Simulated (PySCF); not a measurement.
Property calculation, with input and output: AlH

The run: property calculation of AlH. Method and program: PBE0/6-31G*, RKS (PySCF 2.14.0).

The geometry comes from this level: PBE0-D4/def2-TZVP.

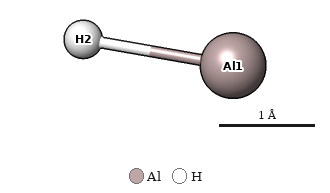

Fig. 1: The input geometry (ball-and-stick view, seen at a tilt; atoms are numbered from 1 in the order of the input). Sticks mark near contacts. Bond lengths as drawn: Al–H 1.66 Å.

Key numbers:

- outcome: converged
- total energy: −242.837828 hartree
- basis functions: 20
- HOMO: −5.77 eV
- LUMO: −1.78 eV
- dipole moment: 0.31 D
- hardware: 1 thread of Intel Xeon (Granite Rapids), 96 GiB of memory available, shared host
- wall time: 1 s
- peak memory: 0.12 GiB

Input file (job.py):
```python
import numpy
from pyscf import gto, scf, dft, lo

mol = gto.M(
    atom='Al -0.000000 0.000000 -0.025640; H 0.000000 -0.000000 1.639110',
    basis='6-31g*',
    spin=0,
    verbose=4,
    max_memory=40,
)

calc0 = dft.RKS(mol)
calc0.xc = 'pbe0'
calc0.conv_tol = 1e-08
calc0.max_cycle = 60
calc0.grids.level = 4
calc0.direct_scf_tol = 1e-10
calc0.kernel()

e_final = calc0.e_tot
print('Final energy', e_final)
calc0.analyze()
quad = calc0.quad_moment()
occ = calc0.mo_coeff[:, calc0.mo_occ > 0]
iaos = lo.vec_lowdin(lo.iao.iao(mol, occ), calc0.get_ovlp())
c = iaos.T @ calc0.get_ovlp() @ occ
pop_iao, q_iao = scf.hf.mulliken_pop(lo.iao.reference_mol(mol), (c * calc0.mo_occ[calc0.mo_occ > 0]) @ c.T, numpy.eye(c.shape[0]), verbose=0)
print('IAO charges', numpy.round(q_iao, 4))
```

Launched with:
```bash
OMP_NUM_THREADS=1 python job.py
```

What the program printed:
```
PySCF version 2.14.0

[INPUT] num. atoms = 2
[INPUT] num. electrons = 14
[INPUT] charge = 0
[INPUT] spin (= nelec alpha-beta = 2S) = 0
[INPUT] symmetry False subgroup None
[INPUT] Mole.unit = angstrom
[INPUT] Symbol           X                Y                Z      unit          X                Y                Z       unit  Magmom
[INPUT]  1 Al     0.000000000000   0.000000000000  -0.025640000000 AA    0.000000000000   0.000000000000  -0.048452577834 Bohr   0.0
[INPUT]  2 H      0.000000000000   0.000000000000   1.639110000000 AA    0.000000000000   0.000000000000   3.097468988036 Bohr   0.0

nuclear repulsion = 4.13233442977024
number of shells = 10
number of NR pGTOs = 55
number of NR cGTOs = 20
basis = 6-31g*
ecp = {}

******** <class 'pyscf.dft.rks.RKS'> ********
method = RKS
initial guess = minao
damping factor = 0
level_shift factor = 0
DIIS = <class 'pyscf.scf.diis.CDIIS'>
diis_start_cycle = 1
diis_space = 8
diis_damp = 0
SCF conv_tol = 1e-08
SCF conv_tol_grad = None
SCF max_cycles = 60
direct_scf = True
direct_scf_tol = 1e-10
XC library pyscf.dft.libxc version 7.0.0
    S. Lehtola, C. Steigemann, M. J.T. Oliveira, and M. A.L. Marques.,  SoftwareX 7, 1–5 (2018)
XC functionals = pbe0
radial grids:
    Treutler-Ahlrichs [JCP 102, 346 (1995); DOI:10.1063/1.469408] (M4) radial grids

becke partition: Becke, JCP 88, 2547 (1988); DOI:10.1063/1.454033
pruning grids: <function nwchem_prune>
grids dens level: 4
symmetrized grids: False
atomic radii adjust function: <function treutler_atomic_radii_adjust>
small_rho_cutoff = 0
Set gradient conv threshold to 0.0001
Initial guess from minao.
tot grids = 44400
init E= -242.702018578235
  HOMO = -0.19763371622241  LUMO = -0.0728733826786687  gap/eV = 3.39490
cycle= 1 E= -242.830946581543  delta_E= -0.129  |g|= 0.12  |ddm|= 0.979
  HOMO = -0.209038014041868  LUMO = -0.0705231111950417  gap/eV = 3.76918
cycle= 2 E= -242.836188388829  delta_E= -0.00524  |g|= 0.0515  |ddm|= 0.342
  HOMO = -0.211516387185783  LUMO = -0.0651192400883559  gap/eV = 3.98367
cycle= 3 E= -242.837815891967  delta_E= -0.00163  |g|= 0.00435  |ddm|= 0.129
  HOMO = -0.212094604806638  LUMO = -0.0653237414557783  gap/eV = 3.99384
cycle= 4 E= -242.837828259121  delta_E= -1.24e-05  |g|= 0.000356  |ddm|= 0.0134
  HOMO = -0.212149472850242  LUMO = -0.0654069915491585  gap/eV = 3.99307
cycle= 5 E= -242.83782832765  delta_E= -6.85e-08  |g|= 3.52e-05  |ddm|= 0.000732
  HOMO = -0.212120830265719  LUMO = -0.0653853116616313  gap/eV = 3.99288
cycle= 6 E= -242.837828328196  delta_E= -5.46e-10  |g|= 2.14e-06  |ddm|= 0.000108
  HOMO = -0.212120564876577  LUMO = -0.0653856138127089  gap/eV = 3.99286
Extra cycle  E= -242.837828328169  delta_E= 2.69e-11  |g|= 2.88e-07  |ddm|= 7.49e-06
converged SCF energy = -242.837828328169
Final energy -242.8378283281693
**** SCF Summaries ****
Total Energy =                        -242.837828328169309
Nuclear Repulsion Energy =               4.132334429770236
One-electron Energy =                 -345.624207665157087
Two-electron Energy =                   98.654044907217553
Two-electron Coulomb Energy =          117.486324085471082
DFT Exchange-Correlation Energy =      -18.832279178253533
HOMO-LUMO gap [eV] =                     3.992861396024716
**** MO energy ****
MO #1   energy= -56.1703041327794  occ= 2
MO #2   energy= -4.19286424895578  occ= 2
MO #3   energy= -2.72331217649229  occ= 2
MO #4   energy= -2.72331217649228  occ= 2
MO #5   energy= -2.71574180737469  occ= 2
MO #6   energy= -0.37591120719856  occ= 2
MO #7   energy= -0.212120564876577 occ= 2
MO #8   energy= -0.0653856138127089 occ= 0
MO #9   energy= -0.0653856138127075 occ= 0
MO #10  energy= 0.0780441724963232 occ= 0
MO #11  energy= 0.130445159846937  occ= 0
MO #12  energy= 0.203175216393412  occ= 0
MO #13  energy= 0.203175216393426  occ= 0
MO #14  energy= 0.21078915709511   occ= 0
MO #15  energy= 0.477972633825957  occ= 0
MO #16  energy= 0.477972633825958  occ= 0
MO #17  energy= 0.478000101642589  occ= 0
MO #18  energy= 0.478000111987095  occ= 0
MO #19  energy= 0.603364369476998  occ= 0
MO #20  energy= 1.03212309002838   occ= 0
 ** Mulliken pop on meta-lowdin orthogonal AOs  **
 ** Mulliken pop  **
pop of  0 Al 1s           2.00000
pop of  0 Al 2s           1.99987
pop of  0 Al 3s           1.83444
pop of  0 Al 4s           0.00634
pop of  0 Al 2px          1.99985
pop of  0 Al 2py          1.99985
pop of  0 Al 2pz          1.99992
pop of  0 Al 3px          0.00009
pop of  0 Al 3py          0.00009
pop of  0 Al 3pz          0.97705
pop of  0 Al 4px          0.00006
pop of  0 Al 4py          0.00006
pop of  0 Al 4pz          0.00482
pop of  0 Al 3dxy         0.00000
pop of  0 Al 3dyz         0.00000
pop of  0 Al 3dz^2        0.01091
pop of  0 Al 3dxz         0.00000
pop of  0 Al 3dx2-y2      0.00000
pop of  1 H 1s            1.16467
pop of  1 H 2s            0.00198
 ** Mulliken atomic charges  **
charge of    0Al =      0.16665
charge of    1H =     -0.16665
Dipole moment(X, Y, Z, Debye):  0.00000, -0.00000,  0.30967
Traceless quadrupole moment (Debye*A):

IAO charges [ 0.2242 -0.2242]
```

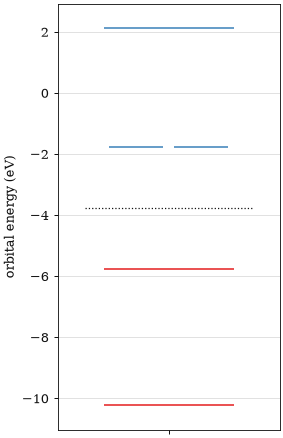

Fig. 2: Orbital energies near the frontier; the dotted line parts filled from empty levels, and levels within 0.02 eV of each other stand side by side. Highest filled −5.77 eV, lowest empty −1.78 eV, 3.99 eV apart.
